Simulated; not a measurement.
## Where H_i (bond centre, by Cl) puts its levels in the gap of KCl (Fm-3m)

Charge states of H_i (bond centre, by Cl) in KCl (Fm-3m), set against the band edges. Model: a cell of 54 host atoms with 1 H put in.

Method: place-levels on PBEsol runs: charge-transition levels and formation energies with image-charge correction and potential alignment at the atomic sites.

**1. Set-up**

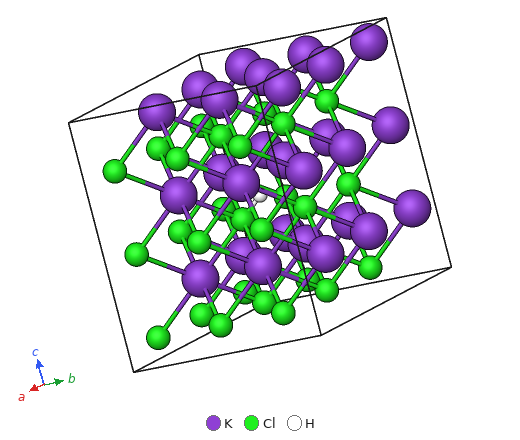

The starting structure, seen slightly off an axis (potassium purple, chlorine green, hydrogen white).

The cell holds 55 atoms: 27 K, 27 Cl and 1 H. Cell: a = 13.243 Å, b = 13.243 Å, c = 13.243 Å, α = 60.0°, β = 60.0°, γ = 60.0°. It derives from KCl (space group Fm-3m). Nearest the centre at fractional (0.431, 0.569, 0.569): H55 at 0.00 Å, Cl28 at 1.29 Å, K35 at 1.83 Å, K51 at 3.38 Å, K47 at 3.38 Å, K29 at 3.38 Å, K33 at 3.38 Å, Cl16 at 3.62 Å.

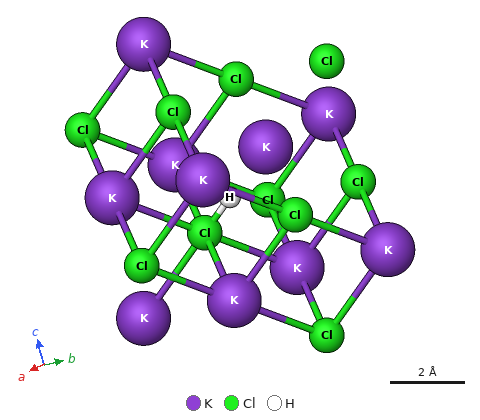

The atoms within 5 Å of the centre. Bonds to atoms that aren't drawn are left out.

The host's dielectric constants go in as inputs: 2.38 for the electrons alone, 5.25 with the ions, from a response run on this crystal (DFPT, PBEsol) at that run's own cell.

The cell's shortest repeat is 13.2 Å.

**2. Charge states**

Levels follow from differences of total energies between charge states, each relaxed by itself.

Each atom starts 0.05 Å or so off its site in a random direction: a symmetric start keeps its symmetry, and would miss off-centre moves and Jahn–Teller distortions. Forces are taken at one point at (¼, ¼, ¼). The cell holds 1 electron more than the neutral one, with a uniform background that keeps it neutral on the whole.

The sampling was tested on the host first: at the k-points planned (1x1x1 shifted 0.25 0.25 0.25) its energy lies 0.001 eV an atom from the dense-mesh value, under the bound of 0.02 eV set for this test; that bounds the host's error, not the defect's.

One of the inputs; charge, spin and start change from state to state.

The input, qm1.relax/input.yaml:

```yaml
crystal:
  lattice:
    - [0.0, 9.36444517, 9.36444517]
    - [9.36444517, 0.0, 9.36444517]
    - [9.36444517, 9.36444517, 0.0]
  atoms:
    - { symbol: K, position: [0.0, 0.0, 0.0] }
    - { symbol: Cl, position: [0.16666667, 0.16666667, 0.16666667] }
[... 7 atom lines left out ...]
    - { symbol: Cl, position: [0.16666667, 0.5, 0.5] }
[... 1 atom line left out ...]
    - { symbol: Cl, position: [0.16666667, 0.5, 0.83333333] }
[... 3 atom lines left out ...]
    - { symbol: Cl, position: [0.16666667, 0.83333333, 0.5] }
    - { symbol: K, position: [0.0, 0.66666667, 0.66666667] }
[... 3 atom lines left out ...]
    - { symbol: K, position: [0.33333333, 0.0, 0.33333333] }
[... 2 atom lines left out ...]
    - { symbol: Cl, position: [0.5, 0.16666667, 0.83333333] }
    - { symbol: K, position: [0.33333333, 0.33333333, 0.0] }
[... 2 atom lines left out ...]
    - { symbol: Cl, position: [0.5, 0.5, 0.5] }
    - { symbol: K, position: [0.33333333, 0.33333333, 0.66666667] }
    - { symbol: Cl, position: [0.5, 0.5, 0.83333333] }
[... 1 atom line left out ...]
    - { symbol: Cl, position: [0.5, 0.83333333, 0.16666667] }
    - { symbol: K, position: [0.33333333, 0.66666667, 0.33333333] }
    - { symbol: Cl, position: [0.5, 0.83333333, 0.5] }
    - { symbol: K, position: [0.33333333, 0.66666667, 0.66666667] }
[... 9 atom lines left out ...]
    - { symbol: K, position: [0.66666667, 0.33333333, 0.33333333] }
    - { symbol: Cl, position: [0.83333333, 0.5, 0.5] }
    - { symbol: K, position: [0.66666667, 0.33333333, 0.66666667] }
[... 3 atom lines left out ...]
    - { symbol: K, position: [0.66666667, 0.66666667, 0.33333333] }
[... 1 atom line left out ...]
    - { symbol: K, position: [0.66666667, 0.66666667, 0.66666667] }
[... 1 atom line left out ...]
    - { symbol: H, position: [0.431039, 0.568961, 0.568961] }
  host:
    repeats: [3, 3, 3]
    atoms:
      - { symbol: K, position: [0.0, 0.0, 0.0] }
      - { symbol: Cl, position: [0.5, 0.5, 0.5] }
total_charge: -1
basis:
  ecutwfc: 420
  xc_grid: 2
hamiltonian:
  xc: pbesol
kpoints:
  mp_grid: { grid: [1, 1, 1], shift: [0.25, 0.25, 0.25] }
scf:
  occupations: { method: fixed }
  max_iter: 60
output:
  forces: true
  charged_corrections:
    epsilon: 2.38
    static_epsilon: 5.25
    defect_position: [0.431039, 0.568961, 0.568961]
relax:
  f_tol: 0.02
  max_steps: 80
  random_displacement: { amplitude: 0.05, seed: 1370 }
checkpoint:
  write: "../qm1.relax.run"
  compress: false
  write_wavefunctions: true
  write_every: 100000
```

The run is started by

```console
dft run input.yaml --threads 4 --pin off --max-ram 14131MiB --backend cpu --events-out ev --progress --plain --runs-dir out
```

The relaxed structure is kept and the sampling changed to a 2×2×2 shifted mesh.

The run of this state that the levels use, under PBEsol:

The input, qm1.point/input.yaml:

```yaml
crystal:
  checkpoint: "../qm1.relax.run"
  host: checkpoint
total_charge: -1
basis:
  ecutwfc: 420
  xc_grid: 2
hamiltonian:
  xc: pbesol
kpoints:
  mp_grid: { grid: [2, 2, 2], shift: [0.5, 0.5, 0.5] }
scf:
  occupations: { method: fermi_dirac, width: 0.01 }
  max_iter: 60
output:
  forces: true
  eigenvalues: true
  charged_corrections:
    epsilon: 2.38
    static_epsilon: 5.25
    defect_position: [0.431039, 0.568961, 0.568961]
  eigenstates: { localisation: true }
  populations: true
  band_densities: [{ bands: [v1, v1] }, { bands: [c1, c1] }]
  write_density: true
  write_potential: true
  volumetric_format: npy
checkpoint:
  read: "../qm1.relax.run"
  write: "../qm1.point.run"
  compress: false
  write_wavefunctions: false
  write_every: 100000
```

Relaxations under PBEsol at one point at (¼, ¼, ¼); times on 4 threads of Arm Neoverse V2, shared host:

| charge | moment (μB) | occupations | outcome | steps | largest displacement against the far atoms (Å) | time |
| --- | --- | --- | --- | --- | --- | --- |
| −1 | 0 | fixed | converged | 16 | 2.21 | 3.4 min |
| 0 | 1 | fixed | converged | 17 | 2.23 | 9 min |
| +1 | 0 | fixed | converged | 18 | 1.58 | 3.8 min |

Single points under PBEsol at a 2×2×2 shifted mesh; times on 4 threads of Arm Neoverse V2, shared host:

| charge | moment (μB) | occupations | outcome | time |
| --- | --- | --- | --- | --- |
| −1 | 0 | fermi-dirac | converged | 2.1 min |
| 0 | 1 | fermi-dirac | converged | 4.1 min |
| +1 | 0 | fermi-dirac | converged | 1.9 min |

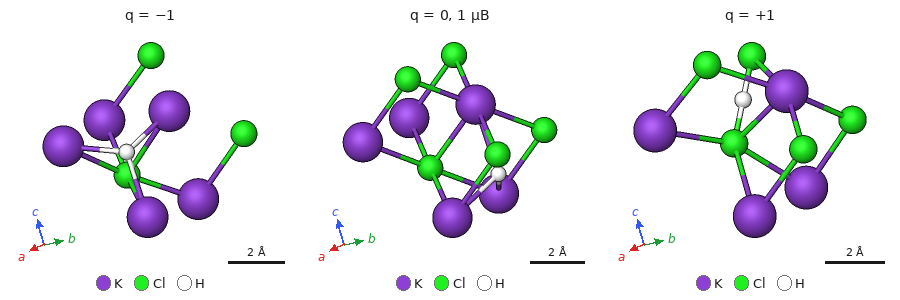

The structures near the centre after relaxation with PBEsol, by charge.

Distances (Å) from H55 to the nearest atoms after relaxation with PBEsol:

| charge | moment (μB) | 1. | 2. | 3. | 4. | 5. | 6. |
| --- | --- | --- | --- | --- | --- | --- | --- |
| −1 | 0 | K 2.45 | K 2.46 | K 2.46 | K 2.46 | Cl 3.06 | Cl 3.06 |
| 0 | 1 | K 2.71 | K 2.72 | K 2.72 | K 2.72 | Cl 2.73 | Cl 2.73 |
| +1 | 0 | Cl 1.57 | Cl 1.57 | K 2.68 | K 2.69 | Cl 3.81 | Cl 3.82 |

**3. Levels against the band edges, PBEsol**

A charged cell interacts with its images and the background, and its potential has another zero than the host's. place-levels removes the first by a point-charge model, screened by the static dielectric constant since the ions have relaxed around the charge, and the second by comparing potentials at atoms far from the defect.

The host is a run of the defect-free crystal in the same cutoffs, grids and k-points, so that basis and sampling errors cancel in part in the differences. The host is run in a cell of 2 atoms on a matching mesh. Its band edges are searched through the zone by a band path, so the gap is smaller than, or equal to, that on the mesh. Chemical potentials are energies per atom of H (H2 molecule), run with the same functional and cutoff.

The input, levels.point.yaml:

```yaml
host:
  run: host.point.run
states: [qm1.point.run, q0_M1.point.run, qp1.point.run]
geometry_from:
  qm1.point.run: qm1.relax.run
  q0_M1.point.run: q0_M1.relax.run
  qp1.point.run: qp1.relax.run
chemical_potentials:
  H:
    energy: -15.609288
    dataset: "<sha256 of the dataset>"
epsilon: 2.38
static_epsilon: 5.25
vertical:
  - { from: qm1.point.run, to: qm1.point_neutral.run }
  - { from: qp1.point.run, to: qp1.point_neutral.run }
```

The run is started by

```console
dft place-levels levels.point.yaml -- --threads 4 --pin off --max-ram 14131MiB
```

Numbers of over 12 decimals in the logs are rounded to 6 here.

The log of the run:

```text
[... repeated set-up lines and file paths are left out, and long positions are rounded to six places ...]
(+1/0) 3.448 eV above the valence edge, 1.656 eV under the conduction edge; not on the lower envelope
(0/-1) 3.266 eV above the valence edge, 1.837 eV under the conduction edge; not on the lower envelope
(+1/-1) 3.357 eV above the valence edge, 1.746 eV under the conduction edge: charges between them are lowest nowhere
formation energy of charge +1: -1.177 eV with the Fermi level at the valence edge
formation energy of charge 0: +2.271 eV with the Fermi level at the valence edge
formation energy of charge -1: +5.537 eV with the Fermi level at the valence edge
vertical -1 to 0: no energy, since no alignment is typed
  the change from vertical[0].from (qm1.point.run) to vertical[0].to (qm1.point_neutral.run): by its potential at epsilon 2.38 it stands at 0.565 0.568 0.568, with an rms radius of about 1.5 Å (0.9 0.9 0.9 Å across the planes of the cell's vectors); [...]
vertical +1 to 0: no energy, since no alignment is typed
  the change from vertical[1].from (qp1.point.run) to vertical[1].to (qp1.point_neutral.run): by its potential at epsilon 2.38 it stands at 0.358 0.501 0.641, with an rms radius of about 6.3 Å (4.2 2.3 4.2 Å across the planes of the cell's vectors); [...]
  edges by pbesol, gap 5.103 eV; the host is sampled to repeats of 26.49 Å
  the defect's cells are sampled to repeats of 26.49 Å, like sampling
  charge +1: -69697.7451 eV with its correction of +0.310 eV, at epsilon 5.25, aligned at sites: -0.0256 eV, mean over 14 atomic sites at or beyond 6.62 Å from the defect at [0.4310, 0.5690, 0.5690], with -0.028366 for the charge's moments and without [...]
  charge 0: +0.000 eV for its dipole among its images, +0.000 omitted
  charge -1: -69689.1363 eV with its correction of +0.301 eV, at epsilon 5.25, aligned at sites: +0.0345 eV, mean over 14 atomic sites at or beyond 6.62 Å from the defect at [0.4310, 0.5690, 0.5690], with -0.003271 for the charge's moments and without [...]
  of states[2] (qp1.point.run): it parts from the run at its places by a charge that spreads by about 4.2 Å along one vector (1.9 Å or more is wide), by its potential at epsilon 2.38, taken for that of held ions (one typed too small widens it), where the cell [...]
  of states[1] (q0_M1.point.run): stability_check_not_made
  of states[0] (qm1.point.run): its displacements don't fall off away from the defect: farther atoms stand 0.021 Å off the host's places. [...]
  of vertical[0].from (qm1.point.run): its displacements don't fall off away from the defect: farther atoms stand 0.021 Å off the host's places. [...]
  of vertical[0].to (qm1.point_neutral.run): its displacements don't fall off away from the defect: farther atoms stand 0.021 Å off the host's places. [...]
  of vertical[1].from (qp1.point.run): its displacements don't fall off away from the defect: farther atoms stand 0.055 Å off the host's places. [...]
  of vertical[1].to (qp1.point_neutral.run): its displacements don't fall off away from the defect: farther atoms stand 0.055 Å off the host's places. [...]
```

Run time: 0.34 s. Hardware: 4 threads of Arm Neoverse V2, shared host.

Under PBEsol the gap is 5.10 eV, (+1/0) 3.45, (0/−1) 3.27 eV; the steps are inverted, so the lowest state changes at (+1/−1) 3.36 eV.

Levels between the charges placed, in eV above the valence top:

|  | gap (eV) | (+1/0) | (0/−1) |
| --- | --- | --- | --- |
| PBEsol | 5.10 | 3.45 | 3.27 |

Corrections by state:

| charge | moment (μB) | image terms and alignment (eV) | band filling (eV) | ε used | over the lowest of its charge, as the program ranks them, band filling apart (eV) |
| --- | --- | --- | --- | --- | --- |
| +1 | 0.0 | 0.310 | - | 5.25 | 0.000 |
| 0 | 1.0 | 0.000 | - | - | 0.000 |
| −1 | 0.0 | 0.301 | - | 5.25 | 0.000 |

The charged structures listed were also run neutral, and place-levels reads from each pair, by the potential or the spins, how wide the charge is by which they differ; that can be the carrier of either run.

| charge | rms radius (Å) | spread where it is widest against the cell (Å) | wide from (Å) | reading |
| --- | --- | --- | --- | --- |
| +1 | 6.3 | 4.18 | 1.87 | wide |
| −1 | 1.5 | 0.90 | 1.87 | narrow |

The neutral runs of these pairs need not share the spin of the lowest neutral state, and very wide values only mean spread over the cell.

From the program's caveats on the states, each cut to its opening words:

- charge +1: it parts from the run at its places by a charge that spreads by about 4.2 Å along one vector (1.9 Å or more is wide), by its potential at epsilon 2.38, taken [...]
- charge +1: the far atoms show a dipole or second moment of the defect's charge, for which the correction takes or leaves out 0.116 eV: further moments aren't read, and [...]
- charge +1: its displacements don't fall off away from the defect: farther atoms stand 0.055 Å off the host's places
- charge 0 (1 μB): flagged: stability check not made
- charge −1: its displacements don't fall off away from the defect: farther atoms stand 0.021 Å off the host's places

The host's formation energy from the elements is -2.000 eV per atom; it sets how far the chemical potentials can move.

Limit set by the element alone; other compounds of these elements are not counted. Chemical potentials from the elements' reference states: Cl 0.00 eV, K -4.00 eV, H 0.00 eV. Formation energies (Cl-rich), with the Fermi level at the valence top and at the conduction bottom (gap 5.10 eV):

| charge | at valence top (eV) | at conduction bottom (eV) | correction included (eV) |
| --- | --- | --- | --- |
| +1 | -1.18 | 3.93 | 0.31 |
| 0 | 2.27 | 2.27 | 0.00 |
| −1 | 5.54 | 0.43 | 0.30 |

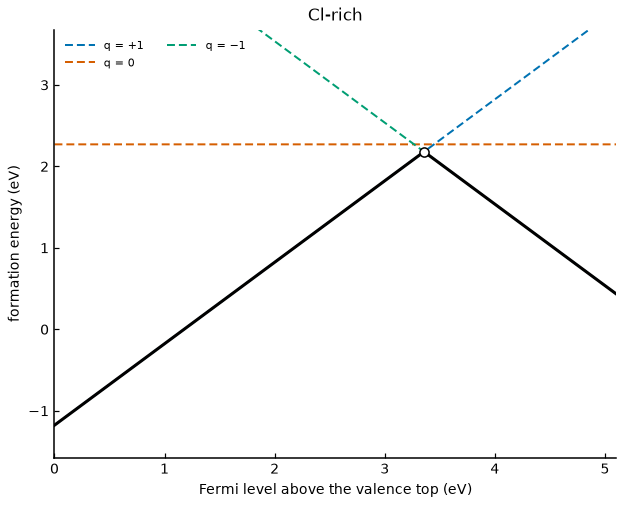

Formation energy against Fermi level; the thick line follows the lowest charge state and circles mark the transition levels.

Limit set by the element alone; other compounds of these elements are not counted. Chemical potentials from the elements' reference states: K 0.00 eV, Cl -4.00 eV, H 0.00 eV. Formation energy by charge state (K-rich; gap 5.10 eV):

| charge | at valence top (eV) | at conduction bottom (eV) | correction included (eV) |
| --- | --- | --- | --- |
| +1 | -1.18 | 3.93 | 0.31 |
| 0 | 2.27 | 2.27 | 0.00 |
| −1 | 5.54 | 0.43 | 0.30 |

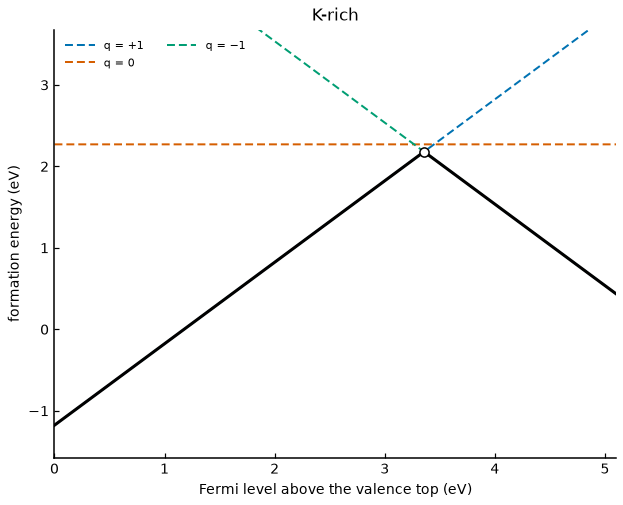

Formation energy against Fermi level; the thick line follows the lowest charge state and circles mark the transition levels.

Charge transition levels, in eV, zero at the valence-band top of the host:

|  | conduction bottom | valence top |
| --- | --- | --- |
| H_i (bond centre, by Cl) | 5.10 | 0.00 |

|  | level | energy (eV) |
| --- | --- | --- |
| H_i (bond centre, by Cl) | (+1/−1) | 3.36 |

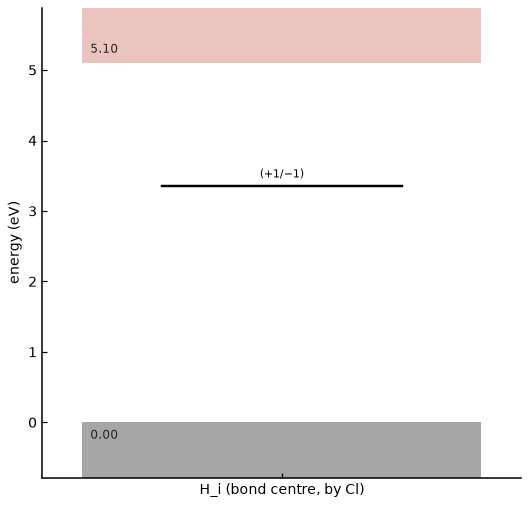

Charge transition levels. Shaded: valence and conduction bands.

**4. The same at the relaxations' own k-points**

The relaxations' own energies give the levels at their sampling, for comparison.

The input, levels.relax_mesh.yaml:

```yaml
host:
  run: host.relax.run
states: [qm1.relax.run, q0_M1.relax.run, qp1.relax.run]
chemical_potentials:
  H:
    energy: -15.609288
    dataset: "<sha256 of the dataset>"
```

The run is started by

```console
dft place-levels levels.relax_mesh.yaml -- --threads 4 --pin off --max-ram 14131MiB
```

The log of the run:

```text
[...]
formation energy of charge +1: -1.178 eV with the Fermi level at the valence edge
formation energy of charge 0: +2.269 eV with the Fermi level at the valence edge
formation energy of charge -1: +5.521 eV with the Fermi level at the valence edge
  edges by pbesol, gap 5.102 eV; the host is sampled to repeats of 13.24 Å
[... the lines on each state left out ...]
```

The job ended after 0.12 s (4 threads).

Levels between neighbouring charges, in eV above the valence top:

|  | gap (eV) | (+1/0) | (0/−1) |
| --- | --- | --- | --- |
| one point at (¼, ¼, ¼) | 5.10 | 3.45 | 3.25 |
| a 2×2×2 shifted mesh | 5.10 | 3.45 | 3.27 |

Going from one point at (¼, ¼, ¼) to a 2×2×2 shifted mesh moves the levels that carry no band-filling term by up to 0.01 eV and formation energies against the elements by up to 0.02 eV.

**5. place-levels, r2SCAN**

r2SCAN on the same structure is run to see how far the result rests on the functional, though not on the errors that semilocal functionals share; the sampling changes too, to one point at (¼, ¼, ¼), so differences hold both changes.

qm1.r2scan/input.yaml, as its differences from qm1.point/input.yaml of step 2:

```diff
@@ -5,8 +5,8 @@
 basis:
-  ecutwfc: 420
+  ecutwfc: 500
   xc_grid: 2
 hamiltonian:
-  xc: pbesol
+  xc: r2scan
 kpoints:
-  mp_grid: { grid: [2, 2, 2], shift: [0.5, 0.5, 0.5] }
+  mp_grid: { grid: [1, 1, 1], shift: [0.25, 0.25, 0.25] }
 scf:
@@ -28,4 +28,3 @@
 checkpoint:
-  read: "../qm1.relax.run"
-  write: "../qm1.point.run"
+  write: "../qm1.r2scan.run"
   compress: false
```

The job ended after 48 s (4 threads; peak memory 3.5 GiB).

The input, levels.r2scan.yaml:

```yaml
host:
  run: host.r2scan.run
  levels_from: { run: edges.r2scan.run }
states: [qm1.r2scan.run, q0_M1.r2scan.run, qp1.r2scan.run]
geometry_from:
  qm1.r2scan.run: qm1.relax.run
  q0_M1.r2scan.run: q0_M1.relax.run
  qp1.r2scan.run: qp1.relax.run
chemical_potentials:
  H:
    energy: -15.945667
    dataset: "<sha256 of the dataset>"
```

The run is started by

```console
dft place-levels levels.r2scan.yaml -- --threads 4 --pin off --max-ram 14131MiB
```

The log of the run:

```text
(+1/0) 3.349 eV above the valence edge, 2.563 eV under the conduction edge
(0/-1) 3.728 eV above the valence edge, 2.184 eV under the conduction edge
formation energy of charge +1: -1.027 eV with the Fermi level at the valence edge
formation energy of charge 0: +2.322 eV with the Fermi level at the valence edge
formation energy of charge -1: +6.050 eV with the Fermi level at the valence edge
  edges by r2scan of host.levels_from (edges.r2scan.run), its mesh sampled to repeats of 35.32 Å (the valence edge +0.023 eV and the conduction edge -0.177 eV from those of the host's own run), gap 5.912 eV; the host is sampled to repeats of 13.24 Å
[... the lines on each state left out ...]
```

Elapsed: 0.22 s, on 4 threads.

Under r2SCAN the gap is 5.91 eV, (+1/0) 3.35, (0/−1) 3.73 eV.

**6. The ladder**

Levels between neighbouring charges, in eV above each run's own valence top:

|  | gap (eV) | (+1/0) | (0/−1) | CPU time a state at this stage (restarts are quicker than cold starts) |
| --- | --- | --- | --- | --- |
| PBEsol, 2×2×2 shifted mesh | 5.10 | 3.45 | 3.27 | 10 min |
| r2SCAN on PBEsol structures, (¼, ¼, ¼) | 5.91 | 3.35 | 3.73 | 4.8 min |

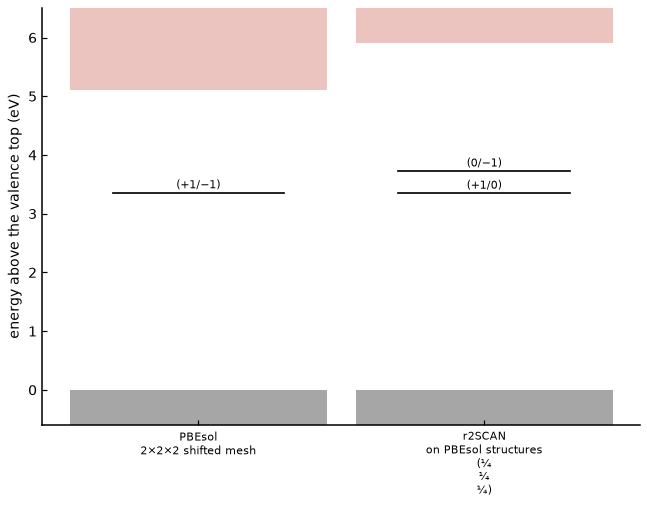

Levels between stable charges at each rung, each against its own band edges (shaded).

**7. Outcome**

```yaml
gap_of_the_host: 5.10 eV (PBEsol)
level_plus_1_over_0: 3.45 eV above the valence top, not a change between lowest states
level_0_minus_1: 3.27 eV above the valence top, not a change between lowest states
level_plus_1_minus_1: 3.36 eV above the valence top
lowest_of_the_charges_placed_just_above_the_valence_top_0p02_ev: +1
lowest_of_the_charges_placed_just_below_the_conduction_bottom_0p02_ev: −1
lowest_formation_energy_at_mid_gap_of_the_charges_run_cl_rich: 1.37 eV
lowest_formation_energy_at_mid_gap_of_the_charges_run_k_rich: 1.37 eV
```

What this shows: Of the charges placed (−1, 0 and +1), the lowest changes at 3.36 eV (+1/−1) above the valence top, in a gap of 5.10 eV. (+1/−1) passes over charge 0, which lies 0.09 eV above the two there; a lower structure or spin state of it, if missed, would change that. Charges above +1 and below −1 were not placed, so these runs say nothing of levels that involve them. States placed: +1 at 0 μB; 0 at 1 μB; −1 at 0 μB. Other spin states or structures, where not listed, weren't placed. At charge −1, 0 and +1 the atom put in ends up to 2.2 Å from its starting place, so the name tells the start alone and the levels can join different sites. H is taken at its element; compounds, which aren't counted here, bound the chemical potentials and would shift these formation energies. Going from one point at (¼, ¼, ¼) to a 2×2×2 shifted mesh moves the levels that carry no band-filling term by up to 0.01 eV and formation energies against the elements by up to 0.02 eV. Limits: PBEsol makes the gap too small and tends to spread out bound carriers; where a gas molecule sets a chemical potential or the host's formation energy, its binding is uncorrected.

[Logs are printed without paths, hosts, clocks, repeated set-up lines and the standing remarks that a program may print on its own settings, such as how far it seeks lower states.]

[Hosts, paths, dates, database ids (printed as entryN), source tags and the programs' standing remarks are cut or masked in the printed files.]

[Where a table of states has a column of steps, it counts the stored structures, which are thinned; the runs took as many ionic steps or more.]

[A defect's name tells the site on which it was built; relaxed atoms can leave that site.]

[For some hosts the program warned that the k-mesh of the response run may be too coarse for force constants and the static dielectric constant; such warnings are not shown here.]
